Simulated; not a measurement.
# Optical spectrum of ZnH2O2 (model structure), level by level, part 2 of 2

Aim: to see which settings the spectrum of ZnH2O2 (model structure) depends on, and what each costs. The structure is a model built here, which may or may not match a known phase.

DFT, PBE, plane-wave PAW, default files, scalar-relativistic, independent-particle optical response without local fields.

So far. Step 4 (Functional PBEsol): The static polarisability goes from 0.941 to 0.964 Å, the least direct gap goes from 2.36 to 2.39 eV, the onset goes from 3.11 to 3.17 eV and the strongest peak, at 9.24 eV before, now lies at 10.8 eV (another peak of like height takes the lead), at about the same cost. Step 5 (Open boundary along the normal): The static polarisability stays at 0.941 Å, the least direct gap hardly moves (2.365 to 2.367 eV) and the onset stays at 3.11 eV, at 1.7 times the base run's time.

## Step 7: Line width, 0.03 eV

The broadening is typed; it stands in for lifetimes and for the finite mesh, and it sets peak heights.

The input, input.yaml:

```yaml
crystal:
  lattice:
    - [3.236634531, 0.0002152719, 0.0]
    - [1.6185036964, 2.8029000906, 0.0]
    - [0.0, 0.0, 18.99]
  atoms:
    - { symbol: Zn, position: [0.3333, 0.3333, 0.5] }
    - { symbol: O, position: [2.484e-05, 2.484e-05, 0.5542344244] }
    - { symbol: O, position: [0.66657516, 0.66657516, 0.4457655756] }
    - { symbol: H, position: [0.9996658342, 0.9996658342, 0.6051684385] }
    - { symbol: H, position: [0.6669341658, 0.6669341658, 0.3948315615] }
kpoints:
  mp_grid: { grid: [9, 9, 1] }
scf:
  occupations: { method: fixed }
hamiltonian:
  xc: pbe
  pseudopotentials: { kind: paw }
output:
  optics:
    e_range: [0, 12]
    de: 0.05
    sigma: 0.03
    nscf_kmesh: { grid: [14, 14, 1] }
    bands: { spectra_wanted_up_to: 12 }
```

Command:

```console
> dft run input.yaml --threads 4 --pin off --max-ram 8192MiB --backend cpu --events-out ev --progress --plain --runs-dir out
```

Numbers of over 12 decimals in the logs are rounded to 6 here.

The program printed:

```text
[...]
Crystal: 5 atoms, lattice volume = 172.270 Å³
Basis set: ecut = 420 eV, 3447 PW (Γ)
Bands: 18, of which v1, the nominal top of the filled ones, is band 13 counted from 1 (12 counted from 0)
[...]
k-points: 25 of 81
[...]
SCF 1 converged in 10 iterations: F = -4486.219508 eV  dr2 = 2.51e-13
[...]
SCF converged after 10 iterations
Free energy (F): -4486.219508 eV
[...]
Fermi energy:    -2.033283 eV
[...]
(head of the table of spectra)
# eps_inf(xx yy zz) = 1.622611 1.622600 1.560001
# eps_inf_bands = all
# eps_inf_summed_bands(xx yy zz) = 1.553173 1.553162 1.498606
# eps_inf_completed(xx yy zz) = 1.622611 1.622600 1.560001
# k_sum = mesh_cells
# eps2_relative_error = 0.0013
# eps_inf_relative_error = 0.0051
# f_sum_n_eff(xx yy zz) = 7.476488 7.476148 9.326744 of n_electrons = 26.000000
# f_sum_n_eff_momentum_only(xx yy zz) = 7.372422 7.372442 9.139388
# n_bands = 38
# n_bands_set_by = photon_energy
# valid_up_to_ev = 16.368926
# evaluated_top_ev = 40.000000
# all_electron_strengths = true
# band_completion = completed
# lanczos_steps = 10
# wanted_up_to_ev = 12.000000
# change_inside_cells = 0.0007 (estimated)
```

It took 14 s on 4 threads of Intel Xeon 6975P-C (Granite Rapids), shared host; peak memory 1 GiB.

Read-outs, printed or worked out from the files:

- static polarisability along x: 0.9409 Å
- onset (0.5 % absorbance, or the direct gap if higher): 3.117 eV
- strongest absorbance peak: 9.436 eV
- peak absorbance: 6.581 %
- least direct gap on the mesh: 2.365 eV
- bands summed: 38
- spectra valid up to: 16.37 eV
- program's estimate of the k-sum error in Im epsilon: 0.13 %
- electrons in the f-sum: 7.476

The absorbance of the free sheet has structure finer than the step of the table below, so its rows give means over 0.5 eV, whole bins alone (the curve runs from 0 to 12 eV). Peaks (eV: height): base run 3.40: 2.29, 9.25: 6.50, 10.85: 6.45; line width, 0.03 eV 3.40: 2.33, 6.50: 2.92, 9.45: 6.56, 10.85: 6.55.

The runs together. The absorbance of the free sheet by photon energy; means over each step:

```csv
photon energy (eV),base run (%),"line width, 0.03 eV (%)"
2.0,0,0
2.5,0.0817,0.0812
3.0,0.399,0.400
3.5,1.92,1.92
4.0,1.56,1.56
4.5,1.19,1.19
5.0,1.32,1.32
5.5,1.49,1.48
6.0,1.71,1.71
6.5,2.50,2.50
7.0,2.96,2.96
7.5,3.10,3.10
8.0,3.53,3.53
8.5,5.04,5.04
9.0,5.92,5.93
9.5,5.92,5.92
10.0,5.61,5.61
10.5,5.15,5.14
11.0,5.88,5.88
11.5,5.32,5.32
```

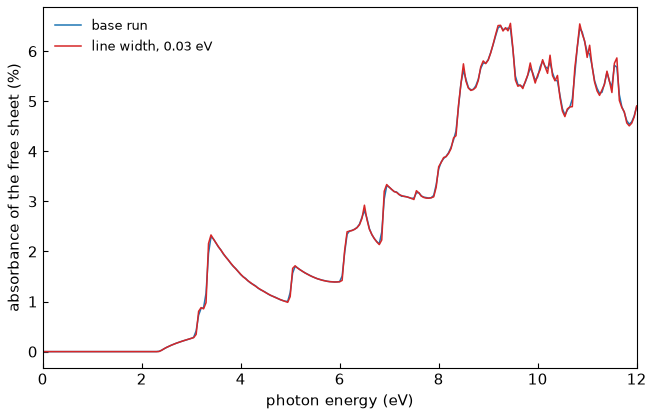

Absorbance of the free sheet, plotted against photon energy.

The static polarisability stays at 0.941 Å, the least direct gap stays at 2.36 eV, the onset hardly moves (3.114 to 3.117 eV) and the strongest peak goes from 9.24 to 9.44 eV, at about the same cost.

## Step 8: Functional LDA

The geometry of step 3 again, with the functional changed.

This step: DFT, LDA, plane-wave PAW, default files, scalar-relativistic, independent-particle optical response without local fields.

Edit input.yaml of step 7 so:

```diff
@@ -16,3 +16,3 @@
 hamiltonian:
-  xc: pbe
+  xc: lda
   pseudopotentials: { kind: paw }
@@ -22,3 +22,3 @@
     de: 0.05
-    sigma: 0.03
+    sigma: 0.05
     nscf_kmesh: { grid: [14, 14, 1] }
```

Total energies of two functionals don't compare.

The program printed:

```text
[...]
Crystal: 5 atoms, lattice volume = 172.270 Å³
Basis set: ecut = 420 eV, 3447 PW (Γ)
Bands: 18, of which v1, the nominal top of the filled ones, is band 13 counted from 1 (12 counted from 0)
[...]
k-points: 25 of 81
[...]
SCF 1 converged in 10 iterations: F = -4388.409050 eV  dr2 = 4.43e-13
[...]
SCF converged after 10 iterations
Free energy (F): -4388.409050 eV
[...]
Fermi energy:    -2.283844 eV
[...]
(head of the table of spectra)
# eps_inf(xx yy zz) = 1.657409 1.657403 1.571643
# eps_inf_bands = all
# eps_inf_summed_bands(xx yy zz) = 1.589548 1.589544 1.511387
# eps_inf_completed(xx yy zz) = 1.657409 1.657403 1.571643
# k_sum = mesh_cells
# eps2_relative_error = 0.0012
# eps_inf_relative_error = 0.0050
# f_sum_n_eff(xx yy zz) = 7.652483 7.652385 9.425286 of n_electrons = 26.000000
# f_sum_n_eff_momentum_only(xx yy zz) = 7.579528 7.579186 9.243222
# n_bands = 38
# n_bands_set_by = photon_energy
# valid_up_to_ev = 16.461575
# evaluated_top_ev = 39.800000
# all_electron_strengths = true
# band_completion = completed
# lanczos_steps = 10
# wanted_up_to_ev = 12.000000
# change_inside_cells = 0.0007 (estimated)
```

Wall time 13 s (4 threads); peak memory 1 GiB.

Numbers from this step:

```
static polarisability along x                         : 0.9935 Å
onset (0.5 % absorbance, or the direct gap if higher) : 3.195 eV
strongest absorbance peak                             : 10.87 eV
peak absorbance                                       : 6.914 %
least direct gap on the mesh                          : 2.361 eV
spectra valid up to                                   : 16.46 eV
program's estimate of the k-sum error in Im epsilon   : 0.12 %
electrons in the f-sum                                : 7.652
```

The absorbance of the free sheet has structure finer than the step of the table below, so its rows give means over 0.5 eV, whole bins alone (the curve runs from 0 to 12 eV). Peaks (eV: height): base run 3.40: 2.29, 9.25: 6.50, 10.85: 6.45; functional LDA 3.40: 2.66, 8.95: 6.69, 10.85: 6.85.

The runs together. Table of absorbance of the free sheet by photon energy; means over each step:

```csv
photon energy (eV),base run (%),functional LDA (%)
2.0,0,0
2.5,0.0817,0.0867
3.0,0.399,0.332
3.5,1.92,2.26
4.0,1.56,1.84
4.5,1.19,1.41
5.0,1.32,1.29
5.5,1.49,1.74
6.0,1.71,1.67
6.5,2.50,2.72
7.0,2.96,3.28
7.5,3.10,3.37
8.0,3.53,3.95
8.5,5.04,5.75
9.0,5.92,6.39
9.5,5.92,5.70
10.0,5.61,5.54
10.5,5.15,5.41
11.0,5.88,6.16
11.5,5.32,4.98
```

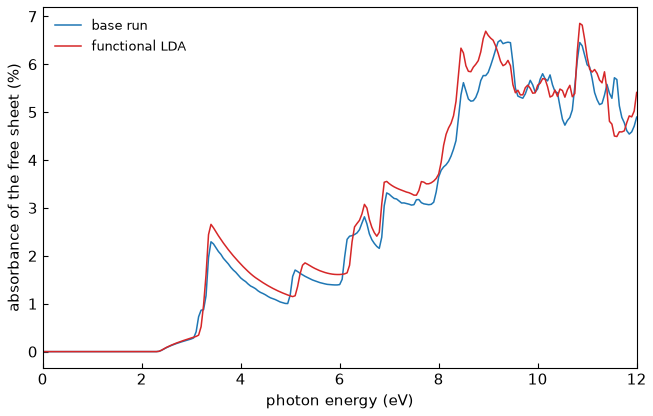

Absorbance of the free sheet against photon energy.

The static polarisability goes from 0.941 to 0.993 Å, the least direct gap stays at 2.36 eV, the onset goes from 3.11 to 3.19 eV and the strongest peak, at 9.24 eV before, now lies at 10.9 eV (another peak of like height takes the lead), at about the same cost.

## Step 9: Cost and result

Missteps, static runs and runs along another axis are left out of this table.

Times are for 4 threads of Intel Xeon 6975P-C (Granite Rapids), shared host. The series side by side:

```csv
no.,run,static polarisability along x (Å),"onset (0.5 % absorbance, or the direct gap if higher) (eV)",least direct gap on the mesh (eV),time,memory (GiB)
1,spectrum,0.9409,3.114,2.365,12 s,1.0
2,functional PBEsol,0.9640,3.174,2.392,12 s,1.0
3,open boundary along the normal,0.9406,3.109,2.367,20 s,1.4
4,"line width, 0.03 eV",0.9409,3.117,2.365,14 s,1.00
5,functional LDA,0.9935,3.195,2.361,13 s,1.0
```

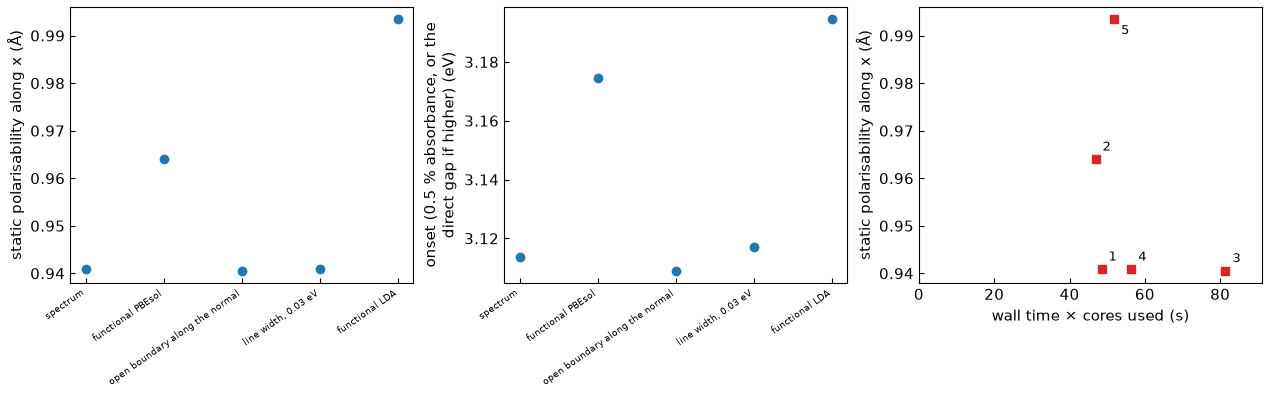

The series as plots; the last panel sets the first result against cost, with the runs numbered as in the table.

## Step 10: Outcome

```json
{"static polarisability along x": "0.941 Å", "onset (0.5 % absorbance, or the direct gap if higher)": "3.11 eV", "strongest absorbance peak": "9.24 eV", "peak absorbance": "6.50 %"}
```

The static polarisability, missteps apart, moves most in “functional LDA” (+6 %) and “functional PBEsol” (+2 %). It changes by under 1 % in “open boundary along the normal” and “line width, 0.03 eV”. The absorbance passes 0.5 % only at 3.11 eV, 0.75 eV above the least direct gap: the lowest transitions are weak or forbidden for this polarisation, or few states take part. Across the runs of step 9 the static polarisability along x runs from 0.941 Å (open boundary along the normal) to 0.993 Å (functional LDA), while the wall time spans a factor of 1.7. Excitons and phonon-assisted transitions are missing, and so are local fields; PBE gaps are as a rule too small, which pulls the onset down and the polarisability up. In the base run ε includes the program's bounded estimate of what the bands above those summed add. In the base run the cell is 19.0 Å high, and the in-plane polarisability is (ε − 1) times that height over 4π; a run in another cell uses its own height.

[Logs are printed without paths, hosts, clocks, repeated set-up lines and the standing remarks that a program may print on its own settings, such as how far it seeks lower states.]

[Hosts, paths, dates, database ids (printed as entryN), source tags and the programs' standing remarks are cut or masked in the printed files.]
